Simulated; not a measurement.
# Geometry relaxation of AlN (part 1 of 2)

System: AlN (F-43m, 2 atoms in the cell).
Method: DFT LDA, scalar-relativistic, plane waves, PAW, no spin polarisation.

The structure derives from a Materials Project entry. It belongs to a series of runs on one base structure; here: relaxed at 6 GPa. Figures and captions count atoms from 1; the log counts them from 0 in places.

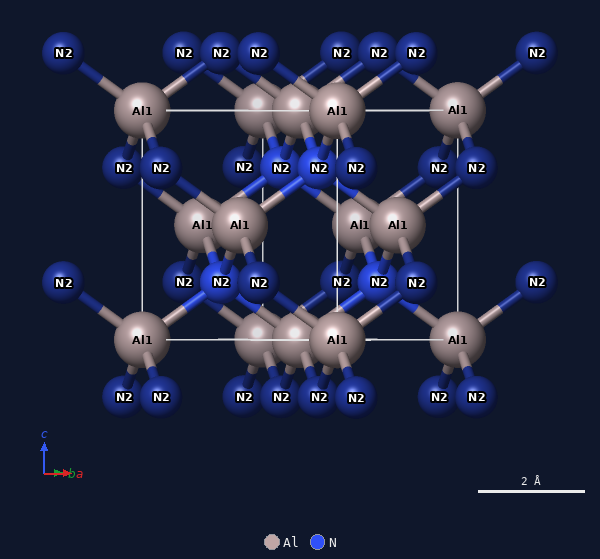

*The structure as given in the input (ball-and-stick view of the cell 4 times as large as that of the calculation, set on its symmetry axes, seen at an oblique angle; neighbours outside the cell are drawn fainter; atoms are numbered from 1 in the order of the input).*

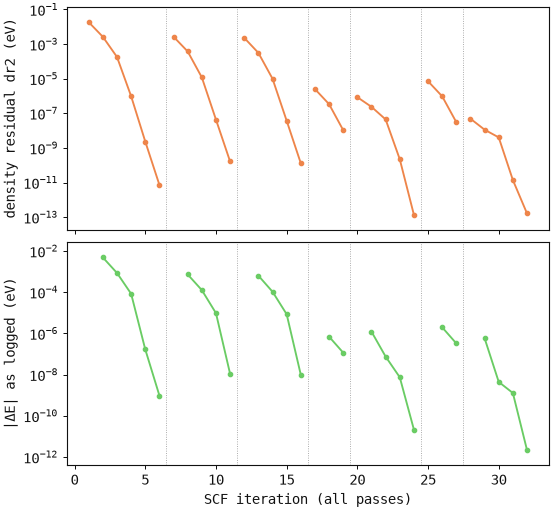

*Convergence of the self-consistent field: density residual dr2 and size of the energy change against the SCF iteration. The dotted lines part the SCF passes of the relaxation: geometry steps, rejected trials and re-solves on a re-selected basis.*

The 7 passes take 3 to 6 iterations each, 32 in all.

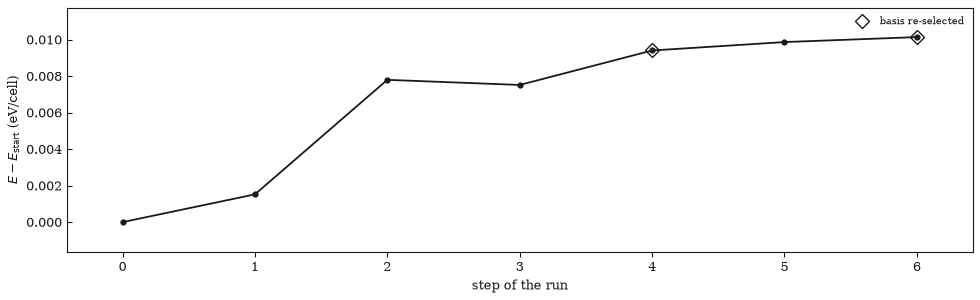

*Progress of the relaxation, step by step (the first geometry is step 0 here and step 1 in the log).*

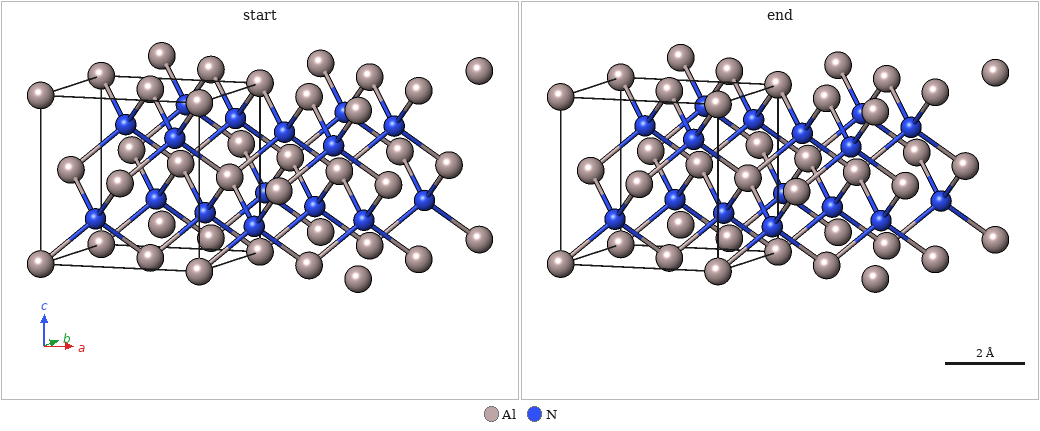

*Before (left) and after (right) the relaxation, at one scale (ball-and-stick view of the cell 4 times as large as that of the calculation, set on its symmetry axes, repeated 2 × 2 × 1, seen slightly off an axis).*

No atom moves by more than 0.005 Å relative to the cell. The volume changes by −2.7 %, with a = b = c 4.342 → 4.303 Å (−0.9 %). Among the contacts that change: Al1–N2 1.880 → 1.863 Å. The space group stays F-43m (No. 216). After 4 geometry steps the energy has risen by 9.9 meV per cell of the calculation. With the target pressure of 6 GPa, the enthalpy E + pV changes by −10.6 meV per cell of the calculation. All forces vanish by symmetry, so only the cell relaxes. The pressure goes from 0.00 to 5.99 GPa. 1 further SCF at an unchanged geometry re-selected the plane-wave basis for the new cell. The energy change given includes the shifts at the re-selections in mid-walk, which come without any move. A last SCF at the same geometry on a re-selected plane-wave basis shifts the energy by +0.3 meV per cell of the calculation. (Atoms are counted from 1 in the order of the input.)

The input that produced these results follows, with the program's output.

**Input file**
```yaml
crystal:
  lattice:
    - [0.0, 2.1711406866, 2.1711406866]
    - [2.1711406866, 0.0, 2.1711406866]
    - [2.1711406866, 2.1711406866, 0.0]
  atoms:
    - { symbol: Al, position: [0.0, 0.0, 0.0] }
    - { symbol: "N", position: [0.75, 0.75, 0.75] }
basis:
  ecutwfc: 420
kpoints:
  mp_grid: { grid: [10, 10, 10] }
hamiltonian:
  xc: lda
scf:
  occupations: { method: fixed }
output:
  forces: true
  stress: true
  eigenvalues: true
relax:
  adjacent_minimum: "off"
  f_tol: 0.001
  max_steps: 60
  cell: { stress_tol: 0.02, p_target: 6.0 }
```

Command:
```bash
dft run input.yaml --threads 1 --pin off --max-ram 3072MiB --backend cpu --events-out ev --progress --plain --runs-dir out
```

**The program's output**
```
Engine: dft, aarch64-unknown-linux-gnu
Pseudopotentials: kind: paw
Pseudopotential: Al, paw, valence charge 3, recommended cutoff 420 eV (normal), Al.paw
Pseudopotential: N, paw, valence charge 5, recommended cutoff 420 eV (normal), N.paw
Functional definition: SPW92
  exchange = slater_x
  correlation = pw_c
Crystal: 2 atoms, lattice volume = 20.469 Å³
Basis set: ecut = 420 eV, 411 PW (Γ)
Bands: 8, of which v1, the nominal top of the filled ones, is band 4 counted from 1 (3 counted from 0)
Symmetry: 24 space group operations
Space group: F-43m (ITA 216), of the structure as read, at distance tolerance 2.7e-5 Å
k-points: 47 of 1000 (time reversal used)
Non-local potential: Al, projectors of the file, l = 0: 2, l = 1: 2, l = 2: 1
Non-local potential: N, projectors of the file, l = 0: 2, l = 1: 2, l = 2: 1
PAW form: soft (Blöchl's): semilocal exchange-correlation on the pseudo side does not see the compensation charge
PAW frozen core: Al, regenerated for the run's functional, and the local potential with it (the file was generated under x = pbe(κ = 0.804, μ = 0.2195149727645171), c = pbe(β = 0.06672455060314922))
PAW frozen core: N, regenerated for the run's functional, and the local potential with it (the file was generated under x = pbe(κ = 0.804, μ = 0.2195149727645171), c = pbe(β = 0.06672455060314922))
PAW one-centre angular grid: Al, 110 points (default); XC on 64 Gauss nodes
PAW one-centre angular grid: N, 110 points (default); XC on 64 Gauss nodes
Initial density: superposition of atomic densities (neutral atoms: chi_scale 0, normalization atom), corrected by the library's trained network
Initial wavefunctions: pseudopotential atomic-orbital guess
Functional: x = slater, c = lda
SCF iter   1: F=—  HF=-889.817610 eV  |F-HF|=—  |Δ(HF+E_count)|=         —  Δρ=8.93e-3  dr2=1.85e-2  ethr=1.77e-3  ⟨swp⟩=4.6  Hψ=2510  notcnv=0  defer=7
preconditioner: auto → none  [insulator: Δε(μ)=3.117 eV  Ē_g=15.318 eV  n_scr=0 (ndim 8)  ℏωp=23.2 eV  f_vac=0.000  ε∞_Penn≈3.3]
SCF iter   2: F=—  HF=-889.812774 eV  |F-HF|=—  |Δ(HF+E_count)|=   4.84e-3  Δρ=4.82e-3  dr2=2.63e-3  ethr=2.31e-4  ⟨swp⟩=2.4  Hψ=903  notcnv=0  defer=92
SCF iter   3: F=—  HF=-889.811920 eV  |F-HF|=—  |Δ(HF+E_count)|=   8.54e-4  Δρ=1.50e-3  dr2=1.80e-4  ethr=3.28e-5  ⟨swp⟩=2.5  Hψ=614  notcnv=0  defer=83
SCF iter   4: F=—  HF=-889.811836 eV  |F-HF|=—  |Δ(HF+E_count)|=   8.34e-5  Δρ=1.09e-4  dr2=9.68e-7  ethr=2.25e-6  ⟨swp⟩=2.9  Hψ=577  notcnv=0  defer=60
SCF iter   5: F=—  HF=-889.811836 eV  |F-HF|=—  |Δ(HF+E_count)|=   1.66e-7  Δρ=5.22e-6  dr2=2.33e-9  ethr=1.21e-8  ⟨swp⟩=1.9  Hψ=431  notcnv=0
SCF iter   6: F=-889.811836 eV  HF=-889.811836 eV  |F-HF|=1.71e-12  |Δ(HF+E_count)|=  9.53e-10  Δρ=3.43e-7  dr2=7.29e-12  ethr=2.91e-11  ⟨swp⟩=2.6  Hψ=1786  notcnv=0
SCF 1 converged in 6 iterations: F = -889.811836 eV  dr2 = 7.29e-12
  greatest PAW one-centre occupation: 0.782 electrons in one spin orbital (limit 2), on the N atom at site 1 (counted from 0), in its partial waves of l = 0
relax step   1: F+E_penalty+E_count = -889.81183649 eV  Δ(F+E_penalty+E_count) = +0.000e0 eV  max|allowed force component| = 2.128e-16 eV/Å  Δτ_max = 0.0000 Å  P = -0.001 GPa  Ω = 20.469 Å³  (6 SCF iters, dr2 threshold 1.00e-7 eV, accepted)
Crystal: 2 atoms, lattice volume = 20.186 Å³
Initial density: handed on by an earlier stage of this run
Initial wavefunctions: those handed on with the density
iter 1 solved again at ethr=3.27e-5 eV; its pass at ethr=3.10e-3 eV (dr2=2.61e-3 eV) is discarded
SCF iter   1: F=—  HF=-889.811174 eV  |F-HF|=—  |Δ(HF+E_count)|=         —  Δρ=3.44e-3  dr2=2.67e-3  ethr=3.27e-5  ⟨swp⟩=1.0  Hψ=2707  notcnv=0  defer=27
preconditioner: auto → none  [insulator: Δε(μ)=3.311 eV  Ē_g=15.548 eV  n_scr=0 (ndim 8)  ℏωp=23.4 eV  f_vac=0.000  ε∞_Penn≈3.3]
SCF iter   2: F=—  HF=-889.810451 eV  |F-HF|=—  |Δ(HF+E_count)|=   7.23e-4  Δρ=1.62e-3  dr2=3.76e-4  ethr=3.27e-5  ⟨swp⟩=2.3  Hψ=640  notcnv=0  defer=92
SCF iter   3: F=—  HF=-889.810326 eV  |F-HF|=—  |Δ(HF+E_count)|=   1.26e-4  Δρ=2.94e-4  dr2=1.19e-5  ethr=4.70e-6  ⟨swp⟩=2.4  Hψ=607  notcnv=0  defer=73
SCF iter   4: F=—  HF=-889.810316 eV  |F-HF|=—  |Δ(HF+E_count)|=   9.56e-6  Δρ=2.11e-5  dr2=4.32e-8  ethr=2.50e-9  ⟨swp⟩=5.0  Hψ=2403  notcnv=0
SCF iter   5: F=-889.810316 eV  HF=-889.810316 eV  |F-HF|=2.71e-11  |Δ(HF+E_count)|=   1.08e-8  Δρ=1.23e-6  dr2=1.64e-10  ethr=5.40e-10  ⟨swp⟩=2.0  Hψ=1181  notcnv=0
SCF 2 converged in 5 iterations: F = -889.810316 eV  dr2 = 1.64e-10
  greatest PAW one-centre occupation: 0.783 electrons in one spin orbital (limit 2), on the N atom at site 1 (counted from 0), in its partial waves of l = 0
relax step   2: F+E_penalty+E_count = -889.81031605 eV  Δ(F+E_penalty+E_count) = +1.520e-3 eV  max|allowed force component| = 2.082e-17 eV/Å  Δτ_max = 0.0000 Å  P = +3.101 GPa  Ω = 20.186 Å³  energy of the carried Pulay correction = +1.190e-3 eV  (5 SCF iters, dr2 threshold 2.00e-7 eV, accepted)
Crystal: 2 atoms, lattice volume = 19.928 Å³
Basis set: ecut = 420 eV, 387 PW (Γ)
iter 1 solved again at ethr=2.82e-5 eV; its pass at ethr=3.10e-3 eV (dr2=2.26e-3 eV) is discarded
SCF iter   1: F=—  HF=-889.804785 eV  |F-HF|=—  |Δ(HF+E_count)|=         —  Δρ=3.22e-3  dr2=2.30e-3  ethr=2.82e-5  ⟨swp⟩=1.0  Hψ=2697  notcnv=0  defer=24
preconditioner: auto → none  [insulator: Δε(μ)=3.313 eV  Ē_g=15.674 eV  n_scr=0 (ndim 8)  ℏωp=23.5 eV  f_vac=0.000  ε∞_Penn≈3.3]
SCF iter   2: F=—  HF=-889.804153 eV  |F-HF|=—  |Δ(HF+E_count)|=   6.32e-4  Δρ=1.49e-3  dr2=3.11e-4  ethr=2.82e-5  ⟨swp⟩=2.3  Hψ=641  notcnv=0  defer=92
SCF iter   3: F=—  HF=-889.804047 eV  |F-HF|=—  |Δ(HF+E_count)|=   1.05e-4  Δρ=2.74e-4  dr2=9.99e-6  ethr=3.88e-6  ⟨swp⟩=2.4  Hψ=603  notcnv=0  defer=73
SCF iter   4: F=—  HF=-889.804039 eV  |F-HF|=—  |Δ(HF+E_count)|=   8.50e-6  Δρ=1.98e-5  dr2=3.72e-8  ethr=2.50e-9  ⟨swp⟩=4.9  Hψ=2374  notcnv=0
SCF iter   5: F=-889.804039 eV  HF=-889.804039 eV  |F-HF|=1.75e-11  |Δ(HF+E_count)|=   9.75e-9  Δρ=1.13e-6  dr2=1.30e-10  ethr=4.65e-10  ⟨swp⟩=2.0  Hψ=1175  notcnv=0
SCF 3 converged in 5 iterations: F = -889.804039 eV  dr2 = 1.30e-10
  greatest PAW one-centre occupation: 0.784 electrons in one spin orbital (limit 2), on the N atom at site 1 (counted from 0), in its partial waves of l = 0
relax step   3: F+E_penalty+E_count = -889.80403897 eV  Δ(F+E_penalty+E_count) = +6.277e-3 eV  max|allowed force component| = 5.782e-17 eV/Å  Δτ_max = 0.0000 Å  P = +6.101 GPa  Ω = 19.928 Å³  energy of the carried Pulay correction = +2.288e-3 eV  (5 SCF iters, dr2 threshold 2.00e-7 eV, accepted)
Crystal: 2 atoms, lattice volume = 19.936 Å³
iter 1 solved again at ethr=3.10e-8 eV; its pass at ethr=3.10e-3 eV (dr2=2.48e-6 eV) is discarded
SCF iter   1: F=—  HF=-889.804320 eV  |F-HF|=—  |Δ(HF+E_count)|=         —  Δρ=1.06e-4  dr2=2.52e-6  ethr=3.10e-8  ⟨swp⟩=1.0  Hψ=2631  notcnv=0
preconditioner: auto → none  [insulator: Δε(μ)=3.262 eV  Ē_g=15.646 eV  n_scr=0 (ndim 8)  ℏωp=23.5 eV  f_vac=0.000  ε∞_Penn≈3.3]
SCF iter   2: F=—  HF=-889.804319 eV  |F-HF|=—  |Δ(HF+E_count)|=   6.90e-7  Δρ=4.93e-5  dr2=3.38e-7  ethr=3.10e-8  ⟨swp⟩=2.3  Hψ=543  notcnv=0
SCF iter   3: F=-889.804319 eV  HF=-889.804319 eV  |F-HF|=1.02e-8  |Δ(HF+E_count)|=   1.15e-7  Δρ=9.01e-6  dr2=1.06e-8  ethr=3.19e-10  ⟨swp⟩=3.6  Hψ=2077  notcnv=0
SCF 4 converged in 3 iterations: F = -889.804319 eV  dr2 = 1.06e-8
```

Cost: the LDA cell relaxation behind this (2 atoms in its input) took 8.1 s of wall time on one thread of Arm Neoverse V2, with a peak memory of 0.26 GiB. The host was shared with other jobs. The program was a development build.
